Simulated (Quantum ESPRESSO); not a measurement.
# Angle-resolved view of monolayer BaBiClO2, part 3 of 11

How far below the vacuum do the levels of monolayer BaBiClO2 lie, and where along the normal do they sit?

Quantum ESPRESSO 7.5; DFT, PBEsol, plane waves, norm-conserving PseudoDojo pseudopotentials, scalar-relativistic (the session's first sound run).

So far. Step 2 (The crystal that the slab is cut from): The run ends at a pressure of -3.40 GPa, with forces up to 0.38 eV/Å.

## Step 4: Self-consistent run

The self-consistent run comes first.

Input file scf.in:

```
&control
  calculation = 'scf'
  prefix = 'pes'
  outdir = './tmp'
  pseudo_dir = './pp'
  tprnfor = .true.
  tefield = .true.
  dipfield = .true.
/
&system
  ibrav = 0
  nat = 5
  ntyp = 4
  ecutwfc = 84.0
  ecutrho = 336.0
  occupations = 'smearing'
  nbnd = 30
  smearing = 'fd'
  degauss = 0.00147
  edir = 3
  emaxpos = 0.98
  eopreg = 0.04
  eamp = 0.0
/
&electrons
  conv_thr = 5e-09
  mixing_beta = 0.3
  electron_maxstep = 120
  mixing_mode = 'local-TF'
/
ATOMIC_SPECIES
Cl 35.4500 Cl.upf
Ba 137.3270 Ba.upf
O 15.9990 O.upf
Bi 208.9804 Bi.upf
CELL_PARAMETERS angstrom
 4.096523760 0.000000000 0.000000000
 0.000000000 4.096523760 0.000000000
 0.000000000 0.000000000 19.255402680
ATOMIC_POSITIONS crystal
Cl -0.000000010 -0.000000020 0.591042410
Ba 0.500000000 0.500000000 0.530421640
O 0.500000000 0.000000010 0.441551590
O 0.000000010 0.500000010 0.441551600
Bi 0.000000000 0.000000000 0.398331830
K_POINTS automatic
6 6 1 0 0 0
```

Launch:

```sh
$ OMP_NUM_THREADS=1 mpirun -n 8 pw.x -nk 4 -in scf.in > scf.out
```

Log:

```text
[banner, memory and clock lines left out]
Program PWSCF v.7.5 starts

          URL

     Presently no symmetry can be used with electric field

     bravais-lattice index     =            0
     lattice parameter (alat)  =       7.7413  a.u.
     unit-cell volume          =    2180.6209 (a.u.)^3
     number of atoms/cell      =            5
     number of atomic types    =            4
     number of electrons       =        44.00
     number of Kohn-Sham states=           30
     kinetic-energy cutoff     =      84.0000  Ry
     charge density cutoff     =     336.0000  Ry
     scf convergence threshold =      5.0E-09
     mixing beta               =       0.3000
     number of iterations used =            8  local-TF  mixing
     Exchange-correlation= PBESOL
                           (   1   4  10   8   0   0   0)

     celldm(1)=   7.741308  celldm(2)=   0.000000  celldm(3)=   0.000000
     celldm(4)=   0.000000  celldm(5)=   0.000000  celldm(6)=   0.000000

     crystal axes: (cart. coord. in units of alat)
               a(1) = (   1.000000   0.000000   0.000000 )
               a(2) = (   0.000000   1.000000   0.000000 )
               a(3) = (   0.000000   0.000000   4.700425 )

     reciprocal axes: (cart. coord. in units 2 pi/alat)
               b(1) = (  1.000000  0.000000  0.000000 )
               b(2) = (  0.000000  1.000000  0.000000 )
               b(3) = (  0.000000  0.000000  0.212747 )

     PseudoPot. # 1 for Cl read from file:
     ./pp/Cl.upf
     Pseudo is Norm-conserving + core correction, Zval =  7.0
     Generated using ONCVPSP code by D. R. Hamann
     Using radial grid of 1028 points,  6 beta functions with:
                l(1) =   0
                l(2) =   0
                l(3) =   1
                l(4) =   1
                l(5) =   2
                l(6) =   2

     PseudoPot. # 2 for Ba read from file:
     ./pp/Ba.upf
     Pseudo is Norm-conserving + core correction, Zval = 10.0
     Generated using ONCVPSP code by D. R. Hamann
     Using radial grid of 1936 points,  6 beta functions with:
                l(1) =   0
                l(2) =   0
                l(3) =   1
                l(4) =   1
                l(5) =   2
                l(6) =   2

     PseudoPot. # 3 for O  read from file:
     ./pp/O.upf
     Pseudo is Norm-conserving + core correction, Zval =  6.0
     Generated using ONCVPSP code by D. R. Hamann
     Using radial grid of  936 points,  5 beta functions with:
                l(1) =   0
                l(2) =   0
                l(3) =   1
                l(4) =   1
                l(5) =   2

     PseudoPot. # 4 for Bi read from file:
     ./pp/Bi.upf
     Pseudo is Norm-conserving + core correction, Zval = 15.0
     Generated using ONCVPSP code by D. R. Hamann
     Using radial grid of 1472 points,  6 beta functions with:
                l(1) =   0
                l(2) =   0
                l(3) =   1
                l(4) =   1
                l(5) =   2
                l(6) =   2

     atomic species   valence    mass     pseudopotential
     Cl                7.00    35.45000     Cl( 1.00)
     Ba               10.00   137.32700     Ba( 1.00)
     O                 6.00    15.99900     O ( 1.00)
     Bi               15.00   208.98040     Bi( 1.00)

     No symmetry found

   Cartesian axes

     site n.     atom                  positions (alat units)
         1        Cl     tau(   1) = (  -0.0000000  -0.0000000   2.7781505  )
         2        Ba     tau(   2) = (   0.5000000   0.5000000   2.4932071  )
         3        O      tau(   3) = (   0.5000000   0.0000000   2.0754801  )
         4        O      tau(   4) = (   0.0000000   0.5000000   2.0754802  )
         5        Bi     tau(   5) = (   0.0000000   0.0000000   1.8723289  )

     number of k points=    20  Fermi-Dirac smearing, width (Ry)=  0.0015
                       cart. coord. in units 2pi/alat
        k(    1) = (   0.0000000   0.0000000   0.0000000), wk =   0.0555556
        k(    2) = (   0.0000000   0.1666667   0.0000000), wk =   0.1111111
        k(    3) = (   0.0000000   0.3333333   0.0000000), wk =   0.1111111
        k(    4) = (   0.0000000  -0.5000000   0.0000000), wk =   0.0555556
        k(    5) = (   0.1666667   0.0000000   0.0000000), wk =   0.1111111
        k(    6) = (   0.1666667   0.1666667   0.0000000), wk =   0.1111111
        k(    7) = (   0.1666667   0.3333333   0.0000000), wk =   0.1111111
        k(    8) = (   0.1666667  -0.5000000   0.0000000), wk =   0.1111111
        k(    9) = (   0.1666667  -0.3333333   0.0000000), wk =   0.1111111
        k(   10) = (   0.1666667  -0.1666667   0.0000000), wk =   0.1111111
        k(   11) = (   0.3333333   0.0000000   0.0000000), wk =   0.1111111
        k(   12) = (   0.3333333   0.1666667   0.0000000), wk =   0.1111111
        k(   13) = (   0.3333333   0.3333333   0.0000000), wk =   0.1111111
        k(   14) = (   0.3333333  -0.5000000   0.0000000), wk =   0.1111111
        k(   15) = (   0.3333333  -0.3333333   0.0000000), wk =   0.1111111
        k(   16) = (   0.3333333  -0.1666667   0.0000000), wk =   0.1111111
        k(   17) = (  -0.5000000   0.0000000   0.0000000), wk =   0.0555556
        k(   18) = (  -0.5000000   0.1666667   0.0000000), wk =   0.1111111
        k(   19) = (  -0.5000000   0.3333333   0.0000000), wk =   0.1111111
        k(   20) = (  -0.5000000  -0.5000000   0.0000000), wk =   0.0555556

     Dense  grid:   226865 G-vectors     FFT dimensions: (  45,  45, 216)

     Initial potential from superposition of free atoms

     starting charge      43.9840, renormalised to      44.0000

     negative rho (up, down):  2.366E-05 0.000E+00

     Adding external electric field

     Computed dipole along edir(3) :
        Dipole                0.0311 Ry au,          0.0791 Debye
        Dipole field          0.0002 Ry au,

        Potential amp.       -0.0125 Ry
        Total length         34.9319 bohr

     Starting wfcs are   26 randomized atomic wfcs +    4 random wfcs

     per-process dynamical memory:   102.6 Mb

     Self-consistent Calculation

     iteration #  1     ecut=    84.00 Ry     beta= 0.30
     Davidson diagonalization with overlap
     ethr =  1.00E-02,  avg # of iterations =  5.5

     negative rho (up, down):  2.804E-08 0.000E+00

     Adding external electric field

     Computed dipole along edir(3) :
        Dipole                0.0103 Ry au,          0.0262 Debye
        Dipole field          0.0001 Ry au,

        Potential amp.       -0.0041 Ry
        Total length         34.9319 bohr

[...]
Davidson diagonalization with overlap
     ethr =  7.27E-10,  avg # of iterations =  2.2

     negative rho (up, down):  1.384E-07 0.000E+00

     Adding external electric field

     Computed dipole along edir(3) :
        Dipole               -0.4283 Ry au,         -1.0886 Debye
        Dipole field         -0.0025 Ry au,

        Potential amp.        0.1724 Ry
        Total length         34.9319 bohr

     total energy              =    -319.06436981 Ry
     estimated scf accuracy    <       0.00000015 Ry

     iteration # 22     ecut=    84.00 Ry     beta= 0.30
     Davidson diagonalization with overlap
     ethr =  3.51E-10,  avg # of iterations =  3.6

     negative rho (up, down):  1.189E-06 0.000E+00

     Adding external electric field

     Computed dipole along edir(3) :
        Dipole               -0.4287 Ry au,         -1.0898 Debye
        Dipole field         -0.0025 Ry au,

        Potential amp.        0.1726 Ry
        Total length         34.9319 bohr

     total energy              =    -319.06437023 Ry
     estimated scf accuracy    <       0.00000010 Ry

     iteration # 23     ecut=    84.00 Ry     beta= 0.30
     Davidson diagonalization with overlap
     ethr =  2.20E-10,  avg # of iterations =  4.3

     negative rho (up, down):  1.017E-06 0.000E+00

     Adding external electric field

     Computed dipole along edir(3) :
        Dipole               -0.4286 Ry au,         -1.0895 Debye
        Dipole field         -0.0025 Ry au,

        Potential amp.        0.1726 Ry
        Total length         34.9319 bohr

     total energy              =    -319.06437026 Ry
     estimated scf accuracy    <       0.00000002 Ry

     iteration # 24     ecut=    84.00 Ry     beta= 0.30
     Davidson diagonalization with overlap
     ethr =  4.39E-11,  avg # of iterations =  1.6

     Adding external electric field

     Computed dipole along edir(3) :
        Dipole               -0.4286 Ry au,         -1.0893 Debye
        Dipole field         -0.0025 Ry au,

        Potential amp.        0.1725 Ry
        Total length         34.9319 bohr

     End of self-consistent calculation

          k = 0.0000 0.0000 0.0000 ( 28331 PWs)   bands (ev):

   -26.1818 -23.3027 -23.2247 -23.1676 -23.1676 -22.9872 -18.5953 -16.4584
   -14.6551 -11.3146 -11.3146 -11.1285  -8.7883  -5.3119  -5.3119  -3.5208
    -2.6740  -2.6740  -2.6346  -1.8309  -1.8042  -1.8041  -0.0301   2.9251
     3.5971   4.2259   4.4066   5.0035   5.0035   5.3114

          k = 0.0000 0.1667 0.0000 ( 28353 PWs)   bands (ev):

   -26.1651 -23.2863 -23.2230 -23.1673 -23.1662 -22.9900 -18.4790 -16.6125
   -14.6954 -11.3083 -11.2829 -11.1538  -9.1586  -5.2398  -5.1762  -3.2873
    -2.8274  -2.7669  -2.6079  -2.0786  -1.9319  -1.5408   0.3795   2.9883
     3.6667   4.2069   4.5482   4.9917   5.0101   5.2794

          k = 0.0000 0.3333 0.0000 ( 28366 PWs)   bands (ev):

   -26.1313 -23.2612 -23.2268 -23.1666 -23.1483 -22.9958 -18.1509 -17.0230
   -14.7639 -11.3389 -11.2176 -11.1566  -9.7967  -5.0923  -4.6885  -3.3386
    -3.0745  -2.9002  -2.5953  -2.2416  -2.1340  -1.4589   1.5627   2.5287
     4.0395   4.6077   5.0641   5.1437   5.4140   5.6714

          k = 0.0000-0.5000 0.0000 ( 28362 PWs)   bands (ev):

   -26.1141 -23.2494 -23.2350 -23.1662 -23.1323 -22.9986 -17.8041 -17.4130
   -14.7955 -11.2859 -11.2296 -11.1841 -10.0717  -5.0187  -4.0812  -3.7547
    -3.3742  -2.9084  -2.4898  -2.4538  -2.0840  -1.4679   2.2473   2.4133
     4.4757   4.9069   5.1423   5.1686   5.3000   6.2973

          k = 0.1667 0.0000 0.0000 ( 28353 PWs)   bands (ev):

   -26.1651 -23.2863 -23.2230 -23.1673 -23.1662 -22.9900 -18.4790 -16.6125
   -14.6954 -11.3083 -11.2829 -11.1538  -9.1586  -5.2398  -5.1762  -3.2873
    -2.8274  -2.7669  -2.6079  -2.0786  -1.9319  -1.5408   0.3795   2.9883
     3.6667   4.2069   4.5482   4.9917   5.0101   5.2794

          k = 0.1667 0.1667 0.0000 ( 28350 PWs)   bands (ev):

   -26.1488 -23.2708 -23.2216 -23.1723 -23.1576 -22.9929 -18.3694 -16.7345
[...]
3.8790   4.0359   4.6073   5.0114   5.1785   5.4100

          k = 0.1667 0.3333 0.0000 ( 28327 PWs)   bands (ev):

[...]
4.0507   4.4874   4.7957   5.4140   5.7168   5.8609

          k = 0.1667-0.5000 0.0000 ( 28358 PWs)   bands (ev):

[...]
4.2269   4.7746   5.2589   5.3342   5.4657   6.4353

          k = 0.1667-0.3333 0.0000 ( 28327 PWs)   bands (ev):

[...]
4.0507   4.4874   4.7957   5.4140   5.7168   5.8609

          k = 0.1667-0.1667 0.0000 ( 28350 PWs)   bands (ev):

[...]
3.8790   4.0359   4.6073   5.0114   5.1785   5.4101

          k = 0.3333 0.0000 0.0000 ( 28366 PWs)   bands (ev):

[...]
4.0395   4.6077   5.0641   5.1436   5.4140   5.6714

          k = 0.3333 0.1667 0.0000 ( 28327 PWs)   bands (ev):

[...]
4.0507   4.4874   4.7957   5.4140   5.7168   5.8609

          k = 0.3333 0.3333 0.0000 ( 28324 PWs)   bands (ev):

[...]
3.4191   5.0008   5.0916   5.7830   6.4042   6.5278

          k = 0.3333-0.5000 0.0000 ( 28322 PWs)   bands (ev):

[...]
3.7697   5.4098   5.4928   5.7097   6.1810   6.5913

          k = 0.3333-0.3333 0.0000 ( 28324 PWs)   bands (ev):

[...]
3.4191   5.0008   5.0916   5.7830   6.4042   6.5278

          k = 0.3333-0.1667 0.0000 ( 28327 PWs)   bands (ev):

[...]
4.0507   4.4874   4.7957   5.4140   5.7168   5.8609

          k =-0.5000 0.0000 0.0000 ( 28362 PWs)   bands (ev):

[...]
4.4757   4.9070   5.1424   5.1686   5.3000   6.2972

          k =-0.5000 0.1667 0.0000 ( 28358 PWs)   bands (ev):

[...]
-14.7311 -11.4510 -11.3438 -11.1778 -10.5553  -4.7854  -3.8298  -3.5281
    -3.3869  -2.9296  -2.4564  -2.4406  -1.8864  -1.6712   2.3687   2.6777
     4.2269   4.7746   5.2589   5.3342   5.4658   6.4353

          k =-0.5000 0.3333 0.0000 ( 28322 PWs)   bands (ev):

   -26.0686 -23.2364 -23.2337 -23.1690 -23.0763 -23.0076 -17.5654 -17.4554
   -14.5925 -11.6208 -11.6086 -11.3514 -11.3210  -4.2386  -3.6575  -3.1980
    -3.0392  -2.8193  -2.8127  -2.4179  -2.1058  -1.4158   2.6394   3.0210
     3.7697   5.4098   5.4928   5.7097   6.1810   6.5912

          k =-0.5000-0.5000 0.0000 ( 28280 PWs)   bands (ev):

   -26.0532 -23.2370 -23.2370 -23.1660 -23.0526 -23.0105 -17.4717 -17.4716
   -14.5182 -11.8547 -11.6224 -11.6224 -11.4501  -3.5595  -3.4412  -3.4411
    -3.2759  -2.8400  -2.8400  -2.4028  -2.1536  -1.2326   2.8004   2.8005
     4.2732   5.5673   5.5719   6.0379   6.6455   6.6456

     the Fermi energy is    -0.6825 ev

!    total energy              =    -319.06437026 Ry
     estimated scf accuracy    <          3.7E-09 Ry
     smearing contrib. (-TS)   =      -0.00000000 Ry
     internal energy E=F+TS    =    -319.06437026 Ry

     The total energy is F=E-TS. E is the sum of the following terms:
     one-electron contribution =   -1430.09083422 Ry
     hartree contribution      =     726.85696323 Ry
     xc contribution           =     -81.74641091 Ry
     ewald contribution        =     465.91485317 Ry
     electric field correction =       0.00105847 Ry

     convergence has been achieved in  24 iterations

     Forces acting on atoms (cartesian axes, Ry/au):

     atom    1 type  1   force =    -0.00000005    0.00000015    0.00137903
     atom    2 type  2   force =    -0.00000004   -0.00000002    0.00123945
     atom    3 type  3   force =    -0.00000003    0.00000001   -0.00032921
     atom    4 type  3   force =     0.00000001   -0.00000008   -0.00032904
     atom    5 type  4   force =     0.00000011   -0.00000006   -0.00196022

     Total force =     0.002738     Total SCF correction =     0.000074

     XML data file, charge density, pseudopotentials, collected wavefunctions

                                        0.00s GPU  (     669 calls)
```

The job ended after 1.8 min (8 MPI ranks of Arm Neoverse V1, shared host).

Numbers from this step:

| Property | Result |
| --- | --- |
| free energy | -4341.0919 eV |
| Fermi energy | -0.6825 eV |

## Step 5: Planar potential and vacuum level

pp.x writes the bare plus Hartree potential and average.x takes its planar mean, whose flat part in the vacuum is the vacuum level.

Input file pp.in:

```
&inputpp
  prefix = 'pes'
  outdir = './tmp'
  filplot = 'v.dat'
  plot_num = 11
/
```

Input file average.in:

```
1
v.dat
1.0
400
3
3.779
```

Launch:

```sh
$ OMP_NUM_THREADS=1 pp.x -in pp.in > pp.out
$ OMP_NUM_THREADS=1 average.x < average.in > average.out
```

Log:

```text
[banner, memory and clock lines left out]
Program POST-PROC v.7.5 starts

          URL

     ./tmp/pes.save/

     IMPORTANT: XC functional enforced from input :
     Exchange-correlation= PBESOL
                           (   1   4  10   8   0   0   0)
     Any further DFT definition will be discarded
     Please, verify this is what you really want

     G-vector sticks info

     Adding external electric field

     Computed dipole along edir(3) :
        Dipole               -0.4286 Ry au,         -1.0893 Debye
        Dipole field         -0.0025 Ry au,

        Potential amp.        0.1725 Ry
        Total length         34.9319 bohr

     Calling punch_plot, plot_num =  11

     Adding external electric field

     Computed dipole along edir(3) :
        Dipole               -0.4286 Ry au,         -1.0893 Debye
        Dipole field         -0.0025 Ry au,

        Potential amp.        0.1725 Ry
        Total length         34.9319 bohr

     Writing data to file  v.dat
     Message from routine chdens:
     namelist plot not found or invalid, exiting
```

Run time: 2.1 s. Hardware: 1 MPI rank.

Numbers from this step:

```
ionisation potential, upper face                                    : 6.494 eV
upper vacuum level less the lowest empty level (Kohn–Sham affinity) : 5.292 eV
ionisation potential, lower face                                    : 4.049 eV
```

From the valence-band maximum. Planar mean, electrostatic potential against z:

```csv
z (Å),"planar mean, electrostatic potential (eV)"
0,5.27
1,4.05
2,4.05
3,4.05
4,4.05
5,4.02
6,3.64
7,-1.54
8,-7.23
9,0.562
10,-9.65
11,-6.09
12,2.63
13,6.34
14,6.49
15,6.49
16,6.49
17,6.49
18,6.49
19,6.08
```

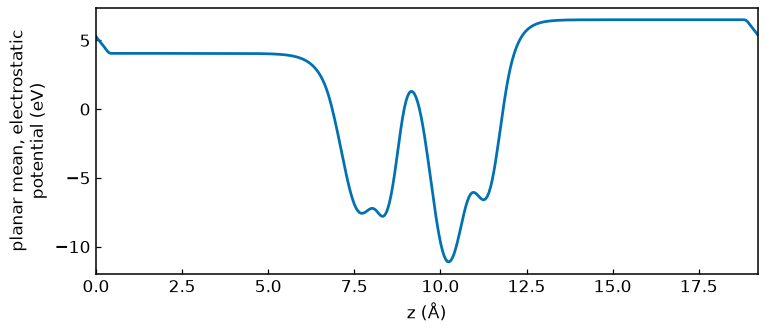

Planar mean, electrostatic potential, plotted against z.

[end of part 3 of 11]

[Logs are printed without paths, hosts, clocks, repeated set-up lines and the standing remarks that a program may print on its own settings, such as how far it seeks lower states.]

[Hosts, paths, dates, database ids (printed as entryN), source tags and the programs' standing remarks are cut or masked in the printed files.]

[Maps of the electrostatic potential energy from the unnamed code leave out the sawtooth potential of an applied field or a dipole correction, so their vacuum need not be flat; work functions include it.]
